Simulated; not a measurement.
# How the lattice of GaP takes up heat

GaP in the cubic space group F4̄3m; a = 5.506 Å. The phonons behind the curve were computed with PBE by linear response on a 4 × 4 × 4 mesh of wavevectors (a plane-wave cutoff of 420 eV and 8 × 8 × 8 k-points), at the computed lattice constants.

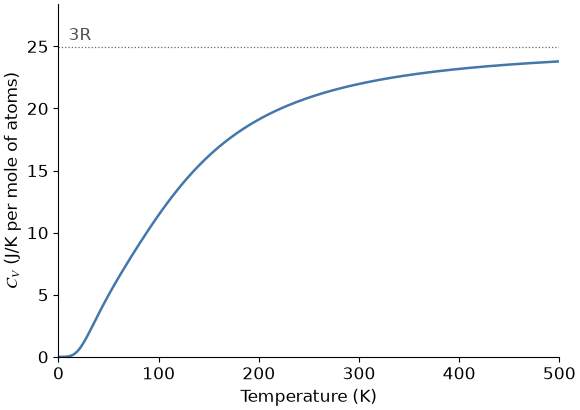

At 300 K the heat capacity is 22.0 J/K per mole of atoms, 88 % of the classical 3R = 24.9. It passes half of the classical value at 109 K. The highest phonon frequency is 379 cm⁻¹, which corresponds to 546 K: far below that temperature the stiffest modes are hardly excited. All of this is harmonic, at constant volume.

The run (DFPT phonons, PBE, GaP, 2 atoms, k-mesh 8×8×8, cutoff 420 eV, q-mesh 4×4×4) took 1.8 min on 2 threads of Intel Xeon 6975P-C (Granite Rapids), shared host.
